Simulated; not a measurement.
# Run report: Fe₂B, single-point calculation

System: Fe₂B (6 atoms in the cell).
Method: DFT r2SCAN, scalar-relativistic, plane waves, PAW, spin-polarised.

The structure derives from an entry of the Crystallography Open Database. It belongs to a series of runs on one base structure; here: the database's cell and atoms. Figures and captions count atoms from 1; the log counts them from 0 in places.

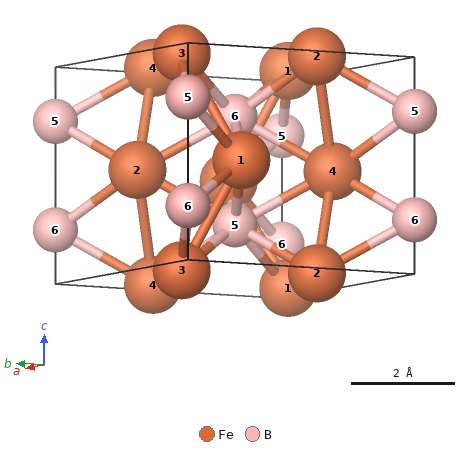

*The structure (ball-and-stick view of the cell 2 times as large as that of the calculation, set on its symmetry axes, seen at an oblique angle; atoms are numbered from 1 in the order of the input).*

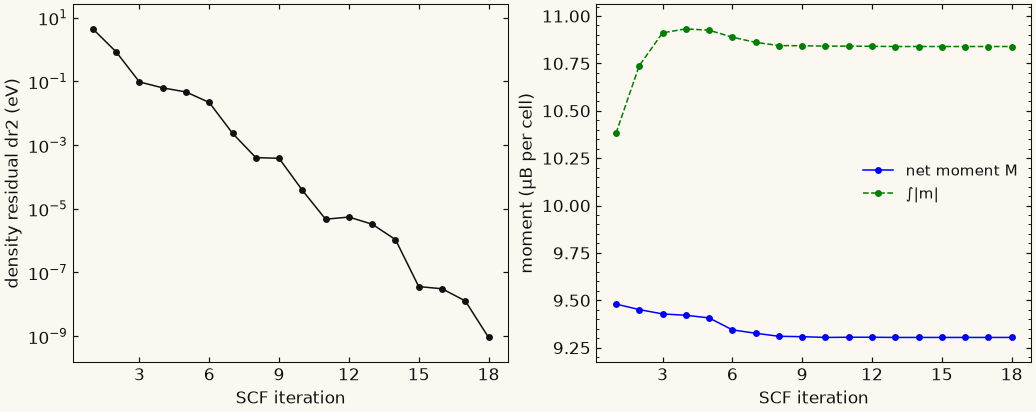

*Convergence of the self-consistent field: density residual dr2 and magnetic moment against the SCF iteration.*

The residual falls almost steadily, with no more than small rises. The net moment goes from 9.5 to 9.3 μB per cell.

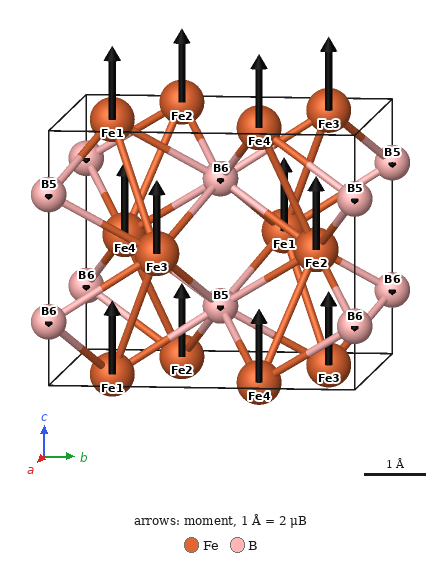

*Magnetic moments of the sites as black arrows (ball-and-stick view of the cell 2 times as large as that of the calculation, set on its symmetry axes, seen at an oblique angle; atoms are numbered from 1 in the order of the input); small moments hardly show. The run is collinear, so the axis drawn is arbitrary.*

Site moments: all 4 Fe atoms (2.46 μB); B5, B6 (−0.18 μB). They are counted near the atoms and needn't add up to the moment of the cell.

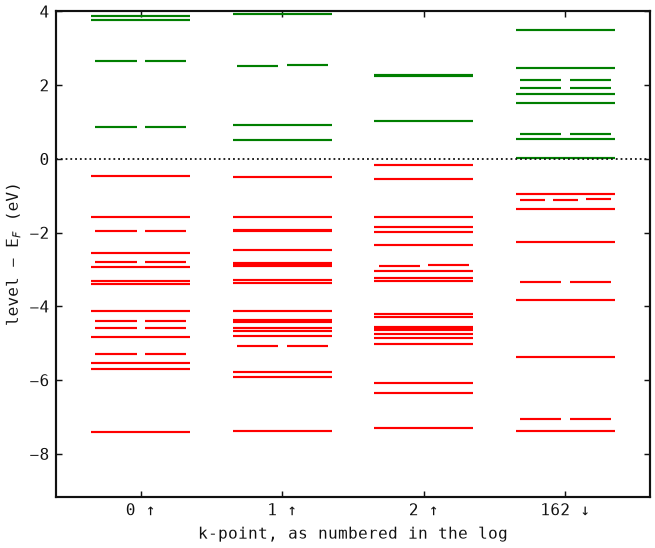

*Kohn–Sham levels near the Fermi level (dotted) at the few k-points that the log prints; levels within 0.02 eV of each other stand side by side.*

The system is metallic on the full mesh.

The input and output of the run follow.

Input:
```yaml
crystal:
  lattice:
    - [-2.5495, 2.5495, 2.12]
    - [2.5495, -2.5495, 2.12]
    - [2.5495, 2.5495, -2.12]
  atoms:
    - { symbol: Fe, position: [0.167, 0.667, 0.834], spin: 2.69 }
    - { symbol: Fe, position: [0.333, 0.167, 0.5], spin: 2.69 }
    - { symbol: Fe, position: [0.833, 0.333, 0.166], spin: 2.69 }
    - { symbol: Fe, position: [0.667, 0.833, 0.5], spin: 2.69 }
    - { symbol: B, position: [0.75, 0.75, 0.0], spin: -0.2 }
    - { symbol: B, position: [0.25, 0.25, 0.0], spin: -0.2 }
basis:
  ecutwfc: 500
kpoints:
  mp_grid: { grid: [12, 12, 12] }
hamiltonian:
  xc: r2scan
scf:
  occupations: { method: gaussian, width: 0.1 }
output:
  forces: true
  stress: true
  eigenvalues: true
  populations: true
magnetization:
  spin_polarized: true
```

Run as:
```bash
dft run input.yaml --threads 2 --pin off --max-ram 5120MiB --backend cpu --events-out ev --progress --plain --runs-dir out
```

Log:
```
Engine: dft, x86_64-unknown-linux-gnu
Pseudopotentials: kind: paw
Pseudopotential: Fe, paw, valence charge 16, recommended cutoff 500 eV (meta_gga), Fe.paw
Pseudopotential: B, paw, valence charge 3, recommended cutoff 500 eV (meta_gga), B.paw
Functional definition: r2SCAN
  parameter k0 = 0.174
  parameter k1 = 0.065
  parameter a1 = 4.9479
  exchange = r2scan_x(k0 = k0, k1 = k1, a1 = a1)
  correlation = r2scan_c
Crystal: 6 atoms, lattice volume = 55.120 Å³
Basis set: ecut = 500 eV, 1399 PW (Γ), exchange–correlation on 128×128×128 points (64 copies of the dense FFT grid, shifted against one another)
Bands: 49, of which v1, the nominal top of the filled ones, is band 35 counted from 1 (34 counted from 0)
Symmetry: 16 space group operations
Space group: I4/mcm (ITA 140), of the structure as read, at distance tolerance 3.8e-5 Å
Magnetic group: BNS 140.541 (UNI 1201), of the structure as read, at distance tolerance 3.8e-5 Å
k-points: 163 of 1728
Non-local potential: Fe, projectors of the file, l = 0: 3, l = 1: 2, l = 2: 3, l = 3: 1
Non-local potential: B, projectors of the file, l = 0: 2, l = 1: 2, l = 2: 1
PAW form: soft (Blöchl's): semilocal exchange-correlation on the pseudo side does not see the compensation charge
PAW frozen core: Fe, regenerated for the run's functional (the file was generated under x = pbe(κ = 0.804, μ = 0.2195149727645171), c = pbe(β = 0.06672455060314922))
PAW frozen core: B, regenerated for the run's functional (the file was generated under x = pbe(κ = 0.804, μ = 0.2195149727645171), c = pbe(β = 0.06672455060314922))
PAW one-centre angular grid: Fe, 590 points (default); XC on 160 Gauss nodes
PAW one-centre angular grid: B, 302 points (default); XC on 160 Gauss nodes
Initial density: superposition of atomic densities (chi_scale 0.1, normalization cell)
Starting moments: Σ|m| = 11.16 μB on 6 of 6 sites
Initial wavefunctions: pseudopotential atomic-orbital guess
Functional: x = r2scan, c = r2scan; τ floored in thin density (d = 2e-4 eV/Å³)
SCF iter   1: F=—  HF=-18247.805460 eV  |F-HF|=—  |Δ(HF+E_count)|=         —  Δρ=7.32e-2 (↑3.66e-2 ↓7.32e-2)  dr2=4.45e0  dr2_τ=7.49e-2  dr2_m=2.42e-1  M=9.480 μB ∫|m|=10.381 μB  β_m=1.00  ethr=3.10e-3  ⟨swp⟩=5.5  Hψ=53767  notcnv=0  defer=17
Mixer restart at iter 1: flushing history
preconditioner: auto → Kerker (q_TF=auto, 2.839 Å⁻¹)  [metal: Δε(μ)=0.006 eV  Ē_g=9.358 eV  σ=0.100 eV  W_gap=0.04  n_scr=16 (ndim 8)  ℏωp=30.8 eV  f_vac=0.000  D(μ)=2.25/eV (n_scr^D=16)]
spin=Collinear: Kerker preconditioning applied to the charge; magnetization (m = ρ↑ − ρ↓) channel mixes plain (no charge-response kernel on spin).
SCF iter   2: F=—  HF=-18251.759572 eV  |F-HF|=—  |Δ(HF+E_count)|=    3.95e0  Δρ=3.33e-2 (↑1.27e-2 ↓3.33e-2)  dr2=8.45e-1  dr2_τ=1.72e-2  dr2_m=7.74e-2  M=9.451 μB ∫|m|=10.738 μB  β_m=1.00  ethr=3.10e-3  ⟨swp⟩=3.4  Hψ=30802  notcnv=0  defer=1338  κ⁻¹=1.0e0(r=1)
SCF iter   3: F=—  HF=-18255.809998 eV  |F-HF|=—  |Δ(HF+E_count)|=    4.05e0  Δρ=8.48e-3 (↑8.44e-3 ↓8.48e-3)  dr2=9.60e-2  dr2_τ=1.87e-3  dr2_m=1.40e-3  M=9.428 μB ∫|m|=10.911 μB  β_m=1.00  ethr=1.21e-3  ⟨swp⟩=2.2  Hψ=23709  notcnv=0  defer=1345  κ⁻¹=5.5e-2(r=2)
SCF iter   4: F=—  HF=-18257.060822 eV  |F-HF|=—  |Δ(HF+E_count)|=         —  Δρ=6.93e-3 (↑6.35e-3 ↓6.93e-3)  dr2=6.26e-2  dr2_τ=1.05e-3  dr2_m=1.45e-4  M=9.421 μB ∫|m|=10.932 μB  β_m=1.00  ethr=1.37e-4  ⟨swp⟩=3.2  Hψ=28621  notcnv=0  defer=1347
Mixer restart at iter 4: flushing history
SCF iter   5: F=—  HF=-18257.567555 eV  |F-HF|=—  |Δ(HF+E_count)|=   5.07e-1  Δρ=5.70e-3 (↑5.18e-3 ↓5.70e-3)  dr2=4.65e-2  dr2_τ=6.23e-4  dr2_m=1.26e-4  M=9.407 μB ∫|m|=10.925 μB  β_m=1.00  ethr=8.94e-5  ⟨swp⟩=2.9  Hψ=27254  notcnv=0  defer=1347  κ⁻¹=1.0e0(r=1)
SCF iter   6: F=—  HF=-18258.147178 eV  |F-HF|=—  |Δ(HF+E_count)|=   5.80e-1  Δρ=3.51e-3 (↑2.85e-3 ↓3.51e-3)  dr2=2.18e-2  dr2_τ=1.37e-4  dr2_m=1.62e-4  M=9.344 μB ∫|m|=10.888 μB  β_m=1.00  ethr=6.64e-5  ⟨swp⟩=2.7  Hψ=32787  notcnv=0  defer=1347  κ⁻¹=3.5e-3(r=2)
SCF iter   7: F=—  HF=-18258.106719 eV  |F-HF|=—  |Δ(HF+E_count)|=   4.05e-2  Δρ=1.48e-3 (↑1.48e-3 ↓1.45e-3)  dr2=2.35e-3  dr2_τ=1.07e-4  dr2_m=2.28e-4  M=9.326 μB ∫|m|=10.861 μB  β_m=1.00  ethr=3.12e-5  ⟨swp⟩=2.5  Hψ=27296  notcnv=0  defer=1364  κ⁻¹=1.9e-3(r=3)
SCF iter   8: F=—  HF=-18258.142284 eV  |F-HF|=—  |Δ(HF+E_count)|=   3.56e-2  Δρ=7.49e-4 (↑7.49e-4 ↓5.98e-4)  dr2=4.04e-4  dr2_τ=3.35e-6  dr2_m=1.63e-5  M=9.310 μB ∫|m|=10.844 μB  β_m=1.00  ethr=3.36e-6  ⟨swp⟩=2.0  Hψ=29847  notcnv=0  defer=1356  κ⁻¹=1.6e-3(r=4)
SCF iter   9: F=—  HF=-18258.143218 eV  |F-HF|=—  |Δ(HF+E_count)|=   9.34e-4  Δρ=6.47e-4 (↑6.34e-4 ↓6.47e-4)  dr2=3.84e-4  dr2_τ=3.27e-6  dr2_m=3.63e-6  M=9.308 μB ∫|m|=10.843 μB  β_m=1.00  ethr=5.76e-7  ⟨swp⟩=1.6  Hψ=21901  notcnv=0  defer=1354  κ⁻¹=2.6e-4(r=5)
SCF iter  10: F=—  HF=-18258.143851 eV  |F-HF|=—  |Δ(HF+E_count)|=   6.33e-4  Δρ=4.28e-4 (↑2.01e-4 ↓4.28e-4)  dr2=3.81e-5  dr2_τ=1.27e-6  dr2_m=4.04e-5  M=9.304 μB ∫|m|=10.841 μB  β_m=1.00  ethr=5.48e-7  ⟨swp⟩=2.0  Hψ=27429  notcnv=0  defer=1356  κ⁻¹=3.1e-5(r=6)
SCF iter  11: F=—  HF=-18258.143835 eV  |F-HF|=—  |Δ(HF+E_count)|=   1.65e-5  Δρ=9.43e-5 (↑9.43e-5 ↓9.31e-5)  dr2=4.70e-6  dr2_τ=1.40e-7  dr2_m=2.76e-7  M=9.305 μB ∫|m|=10.841 μB  β_m=1.00  ethr=5.45e-8  ⟨swp⟩=2.0  Hψ=18814  notcnv=0  defer=1356  κ⁻¹=2.0e-5(r=7)
SCF iter  12: F=—  HF=-18258.143903 eV  |F-HF|=—  |Δ(HF+E_count)|=   6.82e-5  Δρ=1.06e-4 (↑6.11e-5 ↓1.06e-4)  dr2=5.49e-6  dr2_τ=8.42e-8  dr2_m=5.65e-7  M=9.305 μB ∫|m|=10.840 μB  β_m=1.00  ethr=6.72e-9  ⟨swp⟩=2.0  Hψ=27449  notcnv=0  defer=1356  κ⁻¹=9.4e-6(r=8)
SCF iter  13: F=—  HF=-18258.143930 eV  |F-HF|=—  |Δ(HF+E_count)|=   2.69e-5  Δρ=6.49e-5 (↑4.82e-5 ↓6.49e-5)  dr2=3.28e-6  dr2_τ=2.26e-8  dr2_m=8.90e-8  M=9.304 μB ∫|m|=10.839 μB  β_m=1.00  ethr=6.72e-9  ⟨swp⟩=2.0  Hψ=21914  notcnv=0  defer=1356  κ⁻¹=3.6e-6(r=8)
SCF iter  14: F=—  HF=-18258.143934 eV  |F-HF|=—  |Δ(HF+E_count)|=   3.75e-6  Δρ=3.02e-5 (↑2.81e-5 ↓3.02e-5)  dr2=1.08e-6  dr2_τ=6.61e-9  dr2_m=2.12e-8  M=9.304 μB ∫|m|=10.839 μB  β_m=1.00  ethr=4.68e-9  ⟨swp⟩=2.0  Hψ=21822  notcnv=0  defer=1355  κ⁻¹=1.5e-6(r=8)
SCF iter  15: F=—  HF=-18258.143934 eV  |F-HF|=—  |Δ(HF+E_count)|=   5.12e-8  Δρ=8.80e-6 (↑8.80e-6 ↓7.71e-6)  dr2=3.60e-8  dr2_τ=1.26e-9  dr2_m=8.21e-9  M=9.304 μB ∫|m|=10.839 μB  β_m=1.00  ethr=1.54e-9  ⟨swp⟩=2.1  Hψ=24564  notcnv=0  defer=1355  κ⁻¹=3.6e-6(r=8)
SCF iter  16: F=—  HF=-18258.143934 eV  |F-HF|=—  |Δ(HF+E_count)|=   2.07e-7  Δρ=5.38e-6 (↑5.14e-6 ↓5.38e-6)  dr2=3.08e-8  dr2_τ=5.23e-10  dr2_m=5.01e-10  M=9.304 μB ∫|m|=10.839 μB  β_m=1.00  ethr=5.14e-11  ⟨swp⟩=2.0  Hψ=26762  notcnv=0  defer=1355  κ⁻¹=2.9e-5(r=8)
SCF iter  17: F=—  HF=-18258.143934 eV  |F-HF|=—  |Δ(HF+E_count)|=   5.88e-8  Δρ=4.23e-6 (↑2.30e-6 ↓4.23e-6)  dr2=1.28e-8  dr2_τ=1.04e-10  dr2_m=1.02e-9  M=9.304 μB ∫|m|=10.839 μB  β_m=1.00  ethr=4.40e-11  ⟨swp⟩=2.0  Hψ=22051  notcnv=0  defer=1355  κ⁻¹=2.6e-6(r=8)
SCF iter  18: F=-18258.143934 eV  HF=-18258.143934 eV  |F-HF|=9.83e-9  |Δ(HF+E_count)|=   3.20e-8  Δρ=1.34e-6 (↑1.13e-6 ↓1.34e-6)  dr2=9.12e-10  dr2_τ=2.91e-11  dr2_m=1.98e-10  M=9.304 μB ∫|m|=10.839 μB  ethr=1.83e-11  ⟨swp⟩=7.1  Hψ=61001  notcnv=0
SCF 1 converged in 18 iterations: F = -18258.143934 eV  dr2 = 9.12e-10
  greatest PAW one-centre occupation: 1.004 electrons in one spin orbital (limit 2), on the Fe atom at site 2 (counted from 0), in its partial waves of l = 1
this state was not tested for a lower state beside it, because the mixer in use, unlike msr1, does not test its closes by its own steps (another_mixer; see scf.mixing.algorithm and scf.lower_state_search)
SCF converged after 18 iterations
Magnetization: 9.3036 μB (39.6518 up, 30.3482 down)
Absolute magnetization: 10.8400 μB (∫|ρ↑−ρ↓|, with the PAW one-centre terms)
Spin contamination: 0.3614 ħ² per cell (⟨S²⟩ above its minimum at these occupations)
Per-site moments (μB) at R_I (Å): [(2.458815382862901, 0.8972989518271665), (2.4588153828628996, 0.8972989518271667), (2.4588153828629014, 0.8972989518271667), (2.4588153828628996, 0.8972989518271667), (-0.17838155041317832, 0.8745000000000002), (-0.17838155041317857, 0.8745000000000002)]
Free energy (F): -18258.143934 eV
Harris-Foulkes:  -18258.143934 eV  (|F-HF|=9.83e-9)
Internal energy: -18258.127679 eV  (E = F + TS)
E sigma→0 (E₀):  -18258.135806 eV
Entropy (-TS):   -0.016255 eV (-2.709 meV/atom)
Fermi energy:    18.491078 eV
--- Per-component energies (eV) ---
  E_band       = -906.341642
  E_kinetic    = 1498.873973
  E_local      = -8794.185032  (includes V_loc(G=0)·N_el)
  E_nonlocal   = 902.779639
  E_hartree    = 3736.388608
  E_xc         = -519.000424
  E_vxc        = -759.934531  (∫ρ·V_xc dr)
  E_paw        = -5668.786509  (= ΣΔE_a)
  E_vpaw       = -1279.179805  (= ΣTr[D̂ρ^β])
  E_aug_tail   = 0.001102  (compensation charges beyond the density's cutoff)
  E_vtau       = 52.523993  (kinetic-family band-sum trace: ∫τ·v_τ [+ j·A + Jᵃ·Aᵃ] dr)
  E_ewald      = -9413.004252
  E_core_change = -1.194784  (= ΣΔE_core)
  E_smearing   = -0.016255  (= −TS)
  E_closure    = 0.000000  (closes the sum)
  Σ components = -18258.143934   (vs F -18258.143934, Δ=0.00e0)
--- Forces (eV/Å), atoms counted from 1 ---
  atom   1  Fe     0.03514967     0.03514967     0.00000000
  atom   2  Fe     0.03514967    -0.03514967    -0.00000000
  atom   3  Fe    -0.03514967    -0.03514967     0.00000000
  atom   4  Fe    -0.03514967     0.03514967     0.00000000
  atom   5  B      0.00000000     0.00000000     0.00000000
  atom   6  B      0.00000000     0.00000000     0.00000000
  max |Σ_I F_I| component: 1.39e-17 eV/Å
--- Stress (GPa, compression-positive) ---
       -1.150997       0.000000       0.000000
        0.000000      -1.150997       0.000000
        0.000000       0.000000      -0.832825
  P = ⅓ Tr σ = -1.0449 GPa (-10.449 kbar)
--- Band table (eV; the first three rows and the last of 326) ---
  k-point 0 ↑: bands = ["-74.0244", "-73.9846", "-73.9458", "-73.9458", "-38.7947", "-38.7947", "-38.7616", "-38.7606", "-38.7606", "-38.7390", "-38.6988", "-38.6837", "-38.5954", "-38.5044", "-38.4793", "-38.4793", "5.5129", "11.0761", "12.8013", "12.9505", "13.1955", "13.1955", "13.6690", "13.9042", "13.9042", "14.0986", "14.0986", "14.3714", "15.0989", "15.1851", "15.5690", "15.7006", "15.7006", "15.9380", "16.5416", "16.5416", "16.9101", "18.0314", "19.3638", "19.3638", "21.1507", "21.1507", "22.2573", "22.3568", "23.3939", "26.8653", "27.0820", "27.0820", "27.3551"]
  k-point 1 ↑: bands = ["-74.0234", "-73.9846", "-73.9467", "-73.9458", "-38.7972", "-38.7950", "-38.7630", "-38.7606", "-38.7589", "-38.7336", "-38.7007", "-38.6829", "-38.5922", "-38.5051", "-38.4833", "-38.4796", "5.5833", "11.1082", "12.5625", "12.7156", "13.4009", "13.4155", "13.6887", "13.8151", "13.8900", "14.0544", "14.1215", "14.3509", "15.1227", "15.2006", "15.5739", "15.6039", "15.6736", "16.0233", "16.5341", "16.5722", "16.9137", "17.9931", "19.0074", "19.4160", "21.0150", "21.0349", "22.4121", "22.6042", "23.7687", "26.3870", "27.1849", "27.5348", "27.8178"]
  k-point 2 ↑: bands = ["-74.0206", "-73.9848", "-73.9493", "-73.9458", "-38.8006", "-38.7949", "-38.7692", "-38.7606", "-38.7527", "-38.7230", "-38.7061", "-38.6795", "-38.5836", "-38.5075", "-38.4945", "-38.4803", "5.7881", "11.2014", "12.1482", "12.4142", "13.4600", "13.6426", "13.7448", "13.8441", "13.8739", "13.9220", "14.1865", "14.2838", "15.1829", "15.2576", "15.4563", "15.5827", "15.5971", "16.1471", "16.5134", "16.6451", "16.9230", "17.9383", "18.3292", "19.5099", "20.7389", "20.7766", "22.6087", "23.1644", "24.6144", "26.1787", "27.4830", "28.0166", "28.8434"]
  k-point 162 ↓: bands = ["-70.1468", "-70.1468", "-70.1299", "-70.1257", "-35.1411", "-35.0498", "-35.0295", "-35.0295", "-34.9518", "-34.9341", "-34.8792", "-34.7577", "-34.6942", "-34.6942", "-34.6696", "-34.6696", "7.9306", "11.0984", "11.4347", "11.4347", "13.1264", "14.6523", "15.1355", "15.1355", "16.2285", "17.1354", "17.3832", "17.3832", "17.3903", "17.5304", "18.5078", "19.0350", "19.1679", "19.1679", "20.0037", "20.2411", "20.4192", "20.4192", "20.6352", "20.6352", "20.9539", "21.9841", "26.0910", "26.0910", "27.4220", "29.6170", "30.2846", "30.2846", "31.3424"]
--- Löwdin populations: 6 sites ---
  site symbol       q [e]    m [muB]
     0     Fe     15.4151     2.5113
     1     Fe     15.4151     2.5113
     2     Fe     15.4151     2.5113
     3     Fe     15.4151     2.5113
     4      B      3.8415    -0.2735
     5      B      3.8415    -0.2735
  spilling = 0.009377 (of n_electrons = 70.000000)
```

File populations.tsv:
```
# site	symbol	l	j	q_up	q_dn
# orbitals = lowdin
# n_electrons = 70.000000
# spilling = 0.009377
0	Fe	0_3S	-	0.985540	0.986637
0	Fe	0_4S	-	0.297253	0.323694
0	Fe	1_3P	-	2.996080	2.996686
0	Fe	2_3D	-	4.684351	2.144897
1	Fe	0_3S	-	0.985540	0.986637
1	Fe	0_4S	-	0.297253	0.323694
1	Fe	1_3P	-	2.996080	2.996686
1	Fe	2_3D	-	4.684351	2.144897
2	Fe	0_3S	-	0.985540	0.986637
2	Fe	0_4S	-	0.297253	0.323694
2	Fe	1_3P	-	2.996080	2.996686
2	Fe	2_3D	-	4.684351	2.144897
3	Fe	0_3S	-	0.985540	0.986637
3	Fe	0_4S	-	0.297253	0.323694
3	Fe	1_3P	-	2.996080	2.996686
3	Fe	2_3D	-	4.684351	2.144897
4	B	0_2S	-	0.513674	0.551738
4	B	1_2P	-	1.270355	1.505773
5	B	0_2S	-	0.513674	0.551738
5	B	1_2P	-	1.270355	1.505773
```

Summary:

```tsv
quantity	value
outcome	converged
space group (tolerance 0.01 Å)	I4/mcm (140)
electrons treated	70
free energy	−18258.1439 eV
Fermi energy	18.491 eV
gap on the k-point mesh	none (metallic)
net moment of the cell	9.30 μB
integrated absolute moment	10.84 μB
pressure	−1.04 GPa
largest force (length of the vector)	0.050 eV/Å
hardware	2 threads of Intel Xeon @ 2.50GHz (Skylake/Cascade Lake), 189 GiB of memory available, shared host
wall time	3.7 min (CPU time 6.7 min)
peak memory	1.1 GiB
```

Remarks:

The electronic state found may not be the lowest one. The program warns: the state was not tested for a lower one.
